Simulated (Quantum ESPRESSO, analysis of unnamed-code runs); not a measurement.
# Vibrations at H_S in Al2ZnS4 (Fd-3m) from displaced atoms (Quantum ESPRESSO)

Aim: the highest vibrational modes at H_S in Al2ZnS4 (Fd-3m), charge +1, from forces under small displacements. Model: a cell of 56 host atoms with 1 S taken out and 1 H put in.

Program: Quantum ESPRESSO 7.5. Level of theory: Quantum ESPRESSO plane-wave DFT, PBEsol, GBRV 1.5 PBEsol potentials; relaxation and finite-displacement force constants of a defect supercell. Results are calculated unless marked as measured.

## Step 1: Starting point

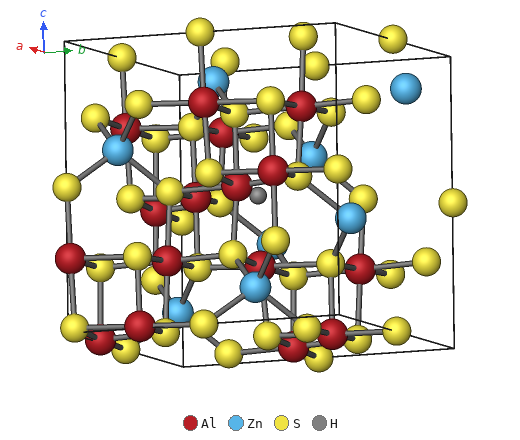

Start, viewed slightly off an axis; aluminium red, zinc blue, sulfur yellow, hydrogen grey. Bonds to atoms that aren't drawn are left out. Some periodic images of atoms are drawn too.

The cell holds 56 atoms: 16 Al, 8 Zn, 31 S and 1 H. Cell: a = 9.972 Å, b = 9.972 Å, c = 9.972 Å, α = 90.0°, β = 90.0°, γ = 90.0°. It derives from Al2ZnS4. Nearest the centre at fractional (0.384, 0.616, 0.616): H26 at 0.06 Å, Al12 at 2.35 Å, Al1 at 2.38 Å, Zn18 at 2.40 Å, Al6 at 2.44 Å, S56 at 3.25 Å, S51 at 3.27 Å, S33 at 3.28 Å. The cell carries charge +1.

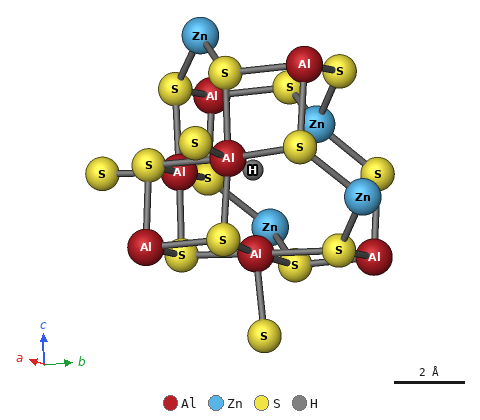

The atoms within 5 Å of the centre.

The host's cell was relaxed beforehand at this level; the supercell's shortest repeat is 10.0 Å, and it is sampled at the zone centre.

## Step 2: Relaxation

Harmonic modes want a structure without forces; the start is slightly displaced and has no symmetry.

File pw.in:

```
&CONTROL
  calculation = 'relax'
  prefix = 'pwscf'
  outdir = './tmp'
  pseudo_dir = './pseudo'
  tprnfor = .true.
  disk_io = 'low'
  nstep = 90
  forc_conv_thr = 0.00047
  etot_conv_thr = 0.0001
/
&SYSTEM
  ibrav = 0
  A = 9.97230979
  nat = 56
  ntyp = 4
  ecutwfc = 45
  ecutrho = 360
  nbnd = 205
  occupations = 'smearing'
  smearing = 'fd'
  degauss = 0.00073499
  tot_charge = 1
  nosym = .true.
/
&ELECTRONS
  conv_thr = 6d-08
  electron_maxstep = 100
  mixing_beta = 0.5
/
&IONS
  ion_dynamics = 'bfgs'
/
ATOMIC_SPECIES
Al    26.9815 al_pbesol_v1.uspp.F.UPF
Zn    65.3800 zn_pbesol_v1.uspp.F.UPF
S     32.0600 s_pbesol_v1.4.uspp.F.UPF
H      1.0080 h_pbesol_v1.4.uspp.F.UPF
CELL_PARAMETERS alat
   1.0000000001    0.0000000000    0.0000000000
   0.0000000000    1.0000000001    0.0000000000
   0.0000000000    0.0000000000    1.0000000001
ATOMIC_POSITIONS alat
Al     0.3750092518    0.3772468130    0.6229382571
Al     0.3736604029    0.8743161002    0.1235083999
Al     0.8750904660    0.3770159050    0.1242596402
Al     0.8740667034    0.8757368034    0.6255368170
Al     0.3751585605    0.1236004225    0.8749560005
Al     0.3802292539    0.6148903973    0.3715583518
Al     0.8721402473    0.1230603224    0.3722297265
Al     0.8746463842    0.6230935513    0.8754080265
Al     0.1252357795    0.1247188250    0.6212143780
Al     0.1241897170    0.6249270466    0.1251704354
Al     0.6226984233    0.1242813802    0.1235281458
Al     0.6189168765    0.6329788333    0.6189266728
Al     0.1249510820    0.3763302684    0.8741221687
Al     0.1248319818    0.8751661564    0.3750959384
Al     0.6231573139    0.3751145275    0.3770438948
Al     0.6226728391    0.8762926535    0.8751795282
Zn     0.2490351227    0.2530089567    0.2511465645
Zn     0.2409803577    0.7505604236    0.7543371817
Zn     0.7497160406    0.2510272098    0.7498999470
Zn     0.7510036505    0.7521637755    0.2489836925
Zn     0.0003055540   -0.0006968911    0.0001914327
Zn    -0.0017857365    0.4991286348    0.4997048889
Zn     0.5013518893    0.0017226029    0.4980091958
Zn     0.4988047268    0.5009730496   -0.0029969282
S      0.3834004981    0.1157564774    0.1177935710
H      0.3892820684    0.6134418981    0.6131308181
S      0.8837208469    0.1181944527    0.6152589929
S      0.8836403967    0.6164331652    0.1157211543
S      0.3656060699    0.3642270771    0.8658854878
S      0.3652355986    0.8676568666    0.3668851708
S      0.8658665020    0.3669081733    0.3653915980
S      0.8674853897    0.8658946962    0.8667803213
S      0.3821554655    0.3846186461    0.3815578444
S      0.3810357113    0.8836391986    0.8827435424
S      0.8843439446    0.3874736665    0.8828461331
S      0.8831586679    0.8844061435    0.3848387554
S      0.3656374741    0.1337874337    0.6351538072
S      0.3666848448    0.6325423679    0.1339780851
S      0.8659558952    0.1325110680    0.1344880278
S      0.8646123098    0.6355593357    0.6343871086
S      0.1342315186    0.3650138137    0.6339187782
S      0.1310922467    0.8642009944    0.1346429579
S      0.6308954708    0.3671762569    0.1314707696
S      0.6352354466    0.8646310509    0.6352689181
S      0.1342941591    0.1317855335    0.8677817439
S      0.1362657525    0.6339982055    0.3654908026
S      0.6338567207    0.1326303969    0.3675552738
S      0.6332805879    0.6340201881    0.8647095693
S      0.1149610957    0.3821752725    0.1177936528
S      0.1156710399    0.8855500876    0.6159228555
S      0.6148583155    0.3836057935    0.6150601331
S      0.6159147849    0.8835327188    0.1154516812
S      0.1138292091    0.1146891836    0.3865851576
S      0.1148931675    0.6143172820    0.8846045766
S      0.6180195827    0.1137157205    0.8837835308
S      0.6149521017    0.6132539491    0.3852026331
K_POINTS gamma
```

Launch:

```console
> OMP_NUM_THREADS=1 mpirun -n 4 pw.x -in pw.in > pw.out
```

What it wrote:

```text
[shortened: banners, details of potentials and solvers, and blank lines are left out]
     gamma-point specific algorithms are used
     one sub-group per band group will be used
     scalapack distributed-memory algorithm (size of sub-group:  2*  2 procs)
     bravais-lattice index     =            0
     lattice parameter (alat)  =      18.8449  a.u.
     unit-cell volume          =    6692.4307 (a.u.)^3
     number of atoms/cell      =           56
     number of atomic types    =            4
     number of electrons       =       394.00
     number of Kohn-Sham states=          205
     kinetic-energy cutoff     =      45.0000  Ry
     charge density cutoff     =     360.0000  Ry
     scf convergence threshold =      6.0E-08
     mixing beta               =       0.5000
     number of iterations used =            8  plain     mixing
     energy convergence thresh.=      1.0E-04
     force convergence thresh. =      4.7E-04
     Exchange-correlation= SLA  PW   PSX  PSC
                           (   1   4  10   8   0   0   0)
     nstep                     =           90
     crystal axes: (cart. coord. in units of alat)
               a(1) = (   1.000000   0.000000   0.000000 )
               a(2) = (   0.000000   1.000000   0.000000 )
               a(3) = (   0.000000   0.000000   1.000000 )
     PseudoPot. # 1 for Al read from file:
     al_pbesol_v1.uspp.F.UPF
     Pseudo is Ultrasoft + core correction, Zval =  3.0
[...]
PseudoPot. # 2 for Zn read from file:
     zn_pbesol_v1.uspp.F.UPF
     Pseudo is Ultrasoft, Zval = 20.0
[...]
PseudoPot. # 3 for S  read from file:
     s_pbesol_v1.4.uspp.F.UPF
     Pseudo is Ultrasoft + core correction, Zval =  6.0
[...]
PseudoPot. # 4 for H  read from file:
     h_pbesol_v1.4.uspp.F.UPF
     Pseudo is Ultrasoft, Zval =  1.0
     atomic species   valence    mass     pseudopotential
     Al                3.00    26.98150     Al( 1.00)
     Zn               20.00    65.38000     Zn( 1.00)
     S                 6.00    32.06000     S ( 1.00)
     H                 1.00     1.00800     H ( 1.00)
     No symmetry found
     site n.     atom                  positions (alat units)
         1        Al     tau(   1) = (   0.3750093   0.3772468   0.6229383  )
         2        Al     tau(   2) = (   0.3736604   0.8743161   0.1235084  )
         3        Al     tau(   3) = (   0.8750905   0.3770159   0.1242596  )
         4        Al     tau(   4) = (   0.8740667   0.8757368   0.6255368  )
[...]
number of k points=     1  Fermi-Dirac smearing, width (Ry)=  0.0007
                       cart. coord. in units 2pi/alat
        k(    1) = (   0.0000000   0.0000000   0.0000000), wk =   2.0000000
     Dense  grid:   386049 G-vectors     FFT dimensions: ( 120, 120, 120)
     Smooth grid:   136497 G-vectors     FFT dimensions: (  81,  81,  81)
     starting charge     394.9602, renormalised to     394.0000
     Self-consistent Calculation
     iteration #  1     ecut=    45.00 Ry     beta= 0.50
     total energy              =   -4546.06907303 Ry
     estimated scf accuracy    <       2.40933585 Ry
     iteration #  2     ecut=    45.00 Ry     beta= 0.50
     total energy              =   -4546.51603412 Ry
     estimated scf accuracy    <       0.33618464 Ry
     iteration #  3     ecut=    45.00 Ry     beta= 0.50
     total energy              =   -4546.59201062 Ry
     estimated scf accuracy    <       0.08441346 Ry
[...]
estimated scf accuracy    <       0.00000431 Ry
[... 324 further cycles ...]
     iteration #  4     ecut=    45.00 Ry     beta= 0.50
     total energy              =   -4546.66106309 Ry
     estimated scf accuracy    <       0.00000002 Ry
     iteration #  5     ecut=    45.00 Ry     beta= 0.50
     total energy              =   -4546.66106309 Ry
     estimated scf accuracy    <          3.2E-09 Ry
     iteration #  6     ecut=    45.00 Ry     beta= 0.50
     End of self-consistent calculation
          k = 0.0000 0.0000 0.0000 ( 17025 PWs)   bands (ev):
  -118.3726-118.3726-118.3712-118.3533-118.3530-118.3528-118.2529-118.0531
   -72.7052 -72.7051 -72.7035 -72.7019 -72.7018 -72.7008 -72.6960 -72.6960
   -72.6948 -72.6889 -72.6887 -72.6883 -72.6794 -72.6791 -72.6788 -72.6769
   -72.6767 -72.6766 -72.5816 -72.5814 -72.5811 -72.3843 -72.3841 -72.3666
    -7.5302  -6.8062  -6.8048  -6.7714  -6.6938  -6.6909  -6.6895  -6.0140
[...]
the Fermi energy is     8.1562 ev
!    total energy              =   -4546.66106310 Ry
     estimated scf accuracy    <          5.4E-10 Ry
     smearing contrib. (-TS)   =       0.00000000 Ry
     internal energy E=F+TS    =   -4546.66106310 Ry
     The total energy is F=E-TS. E is the sum of the following terms:
     one-electron contribution =   -4108.80978312 Ry
     hartree contribution      =    2203.87802802 Ry
     xc contribution           =    -663.60633553 Ry
     ewald contribution        =   -1978.12297246 Ry
     convergence has been achieved in   6 iterations
     Forces acting on atoms (cartesian axes, Ry/au):
     atom    1 type  1   force =     0.00031507    0.00019845    0.00009789
     atom    2 type  1   force =     0.00016313    0.00003886    0.00001649
     atom    3 type  1   force =    -0.00003552    0.00005924    0.00001426
     atom    4 type  1   force =     0.00017931    0.00017988   -0.00006135
[...]
Total force =     0.002004     Total SCF correction =     0.000092
     Energy error            =      9.5E-06 Ry
     Gradient error          =      5.7E-04 Ry/Bohr
     number of scf cycles    =  43
     number of bfgs steps    =  42
     energy             old  =   -4546.6610535845 Ry
     energy             new  =   -4546.6610630954 Ry
     CASE: energy            _new < energy            _old
     new trust radius        =       0.0097568379 bohr
     new conv_thr            =       0.0000000006 Ry
ATOMIC_POSITIONS (alat)
Al               0.3731721923        0.3552881533        0.6257406898
Al               0.3730429346        0.8756447531        0.1217295865
Al               0.8737415418        0.3752710798        0.1253199197
Al               0.8773926763        0.8754195639        0.6259950540
[...]
Self-consistent Calculation
     iteration #  1     ecut=    45.00 Ry     beta= 0.50
     total energy              =   -4546.66107122 Ry
     estimated scf accuracy    <       0.00000372 Ry
     iteration #  2     ecut=    45.00 Ry     beta= 0.50
     total energy              =   -4546.66107157 Ry
     estimated scf accuracy    <       0.00000083 Ry
     iteration #  3     ecut=    45.00 Ry     beta= 0.50
     total energy              =   -4546.66107170 Ry
     estimated scf accuracy    <       0.00000025 Ry
[...]
estimated scf accuracy    <       0.00000002 Ry
     iteration #  5     ecut=    45.00 Ry     beta= 0.50
     total energy              =   -4546.66107174 Ry
     estimated scf accuracy    <          4.5E-09 Ry
     iteration #  6     ecut=    45.00 Ry     beta= 0.50
     total energy              =   -4546.66107174 Ry
     estimated scf accuracy    <          6.2E-10 Ry
     iteration #  7     ecut=    45.00 Ry     beta= 0.50
     End of self-consistent calculation
          k = 0.0000 0.0000 0.0000 ( 17025 PWs)   bands (ev):
  -118.3730-118.3726-118.3713-118.3531-118.3530-118.3528-118.2524-118.0530
   -72.7056 -72.7052 -72.7036 -72.7023 -72.7019 -72.7007 -72.6964 -72.6960
   -72.6947 -72.6887 -72.6886 -72.6884 -72.6792 -72.6790 -72.6788 -72.6767
   -72.6766 -72.6765 -72.5812 -72.5810 -72.5806 -72.3842 -72.3840 -72.3665
    -7.5303  -6.8071  -6.8057  -6.7714  -6.6937  -6.6904  -6.6889  -6.0140
[...]
the Fermi energy is     8.1553 ev
!    total energy              =   -4546.66107174 Ry
     estimated scf accuracy    <          8.0E-11 Ry
     smearing contrib. (-TS)   =       0.00000000 Ry
     internal energy E=F+TS    =   -4546.66107174 Ry
     The total energy is F=E-TS. E is the sum of the following terms:
     one-electron contribution =   -4108.79327807 Ry
     hartree contribution      =    2203.86994409 Ry
     xc contribution           =    -663.60643734 Ry
     ewald contribution        =   -1978.13130042 Ry
     convergence has been achieved in   7 iterations
     Forces acting on atoms (cartesian axes, Ry/au):
     atom    1 type  1   force =     0.00019818    0.00021190    0.00008161
     atom    2 type  1   force =     0.00006724    0.00020915   -0.00004940
     atom    3 type  1   force =    -0.00002054   -0.00003749   -0.00006265
     atom    4 type  1   force =     0.00013225    0.00027670   -0.00015607
[...]
Total force =     0.002000     Total SCF correction =     0.000030
     Energy error            =      8.6E-06 Ry
     Gradient error          =      4.7E-04 Ry/Bohr
     bfgs converged in  44 scf cycles and  43 bfgs steps
     (criteria: energy <  1.0E-04 Ry, force <  4.7E-04 Ry/Bohr)
     End of BFGS Geometry Optimization
     Final energy             =   -4546.6610717386 Ry
Begin final coordinates
ATOMIC_POSITIONS (alat)
Al               0.3731721923        0.3552881533        0.6257406898
Al               0.3730429346        0.8756447531        0.1217295865
Al               0.8737415418        0.3752710798        0.1253199197
Al               0.8773926763        0.8754195639        0.6259950540
[...]
End final coordinates
   JOB DONE.
```

Wall time 38 min (4 MPI ranks of Arm Neoverse V1, shared host); peak memory 2.4 GiB; 2.5 h of CPU time.

(Continued in part 2 of 2.)

[Logs are printed without paths, hosts, clocks, repeated set-up lines and the standing remarks that a program may print on its own settings, such as how far it seeks lower states.]

[Hosts, paths, dates, database ids (printed as entryN), source tags and the programs' standing remarks are cut or masked in the printed files.]
